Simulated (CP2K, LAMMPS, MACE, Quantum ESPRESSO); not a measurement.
# Pressure against volume in a static frame of amorphous polyethylene with carbon dioxide (capped chains of 6 units) from 540 K (106 atoms), QE, PBE+D3(BJ)

Density of this cell: 0.777 g/cm³. The cell holds 106 atoms: 34 C, 60 H and 12 O. Cell: a = 11.220 Å, b = 11.220 Å, c = 11.220 Å, α = 90.0°, β = 90.0°, γ = 90.0°. 2 polyethylene chains of 6 units with methyl end groups, 6 carbon dioxide placed at random, at 0.777 g/cm³; overlaps pushed apart, then 20 ps at 800 K with MMFF94 bonds, angles, torsions, charges and radii (Halgren, J. Comput. Chem. 17, 490 (1996)) in harmonic and 12-6 forms. Snapshot after 30 ps at 540 K and fixed volume. Then the atoms were relaxed with MACE MPA-0 medium in the fixed cell. Then the atoms were relaxed with CP2K double zeta, PBE+D3(BJ). That run stopped short of its end.

Calculated with Quantum ESPRESSO 7.5: PBE+D3(BJ); plane waves, SSSP efficiency, 60/480 Ry; k-points Γ. The unchanged cell has V0 = 13.324 Å³ an atom and P0 = -0.664 GPa. It is scaled evenly, and CP2K double zeta, PBE+D3(BJ) relaxes the atoms at each volume before the single point.

| volume (Å³/atom) | pressure (GPa) |
| --- | --- |
| 12.524 | -0.5277 |
| 12.924 | -0.5523 |
| 13.723 | ? |
| 14.123 | -0.633 |

Task: Fit a second-order expansion in ln V to the rows given and interpolate to the withheld row.

**Working.**

To second order in u = ln(V/V0), P = P0 − B u + ½ B B′ u², with B the bulk modulus at V0 and B′ its pressure derivative. So v = (P − P0)/u is a line in u, with intercept −B and slope ½ B B′.

| u | v (GPa) |
| --- | --- |
| -0.0618754 | -2.20766 |
| -0.0304592 | -3.67705 |
| 0.0582689 | 0.537165 |

With n = 3: mean u = -0.0113552, mean v = -1.78252, Σ(u − ū)² = 0.0077648, Σ(u − ū)(v − v̄) = 0.21918. Slope b = 0.21918 / 0.0077648 = 28.227; intercept a = v̄ − b ū = -1.4620.

So B = 1.46 GPa and B′ = 2b/B = 39. At the withheld volume u = 0.02956, v = a + b u = -0.6276 GPa, and P = P0 + u v.

Prediction at 13.723: -0.6829 GPa. The run gave -0.6437 GPa, so the fit is low by 0.039 GPa (6.1 % of the value).

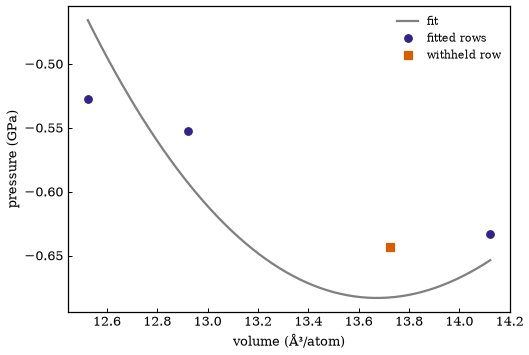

The fit, the rows that it rests on and the withheld row.

B′ = 39 rests on three points, and the miss at the fourth puts it in doubt. Among the rows given, the largest miss of the fit is at 12.524, by 0.062 GPa (53 % of the range of the table).

Limits: Static cells at zero temperature, with the cell shape held. Some relaxations stopped short of their force threshold. The atoms follow CP2K double zeta, PBE+D3(BJ), not this level's own minimum.

Measured cost of this study's runs, whether or not they are used above (H30C17O6, 106 atoms), on shared hosts:

| program | run | level | k-mesh | basis | hardware | runs | wall time |
| --- | --- | --- | --- | --- | --- | --- | --- |
| Quantum ESPRESSO's pw.x | SCF | PBE+D3(BJ) | 1×1×1 | – | 4 MPI ranks of Arm Neoverse V1 | 5 | 86 to 92 s each |

[Hosts, paths, dates, database ids (printed as entryN), source tags and the programs' standing remarks are cut or masked in the printed files.]

[The MMFF94 radii named for the starting cell were scaled by 0.96; in molecules described by MMFF94, hydrogen bound to N, O or S took a small fixed 12-6 site in their place.]
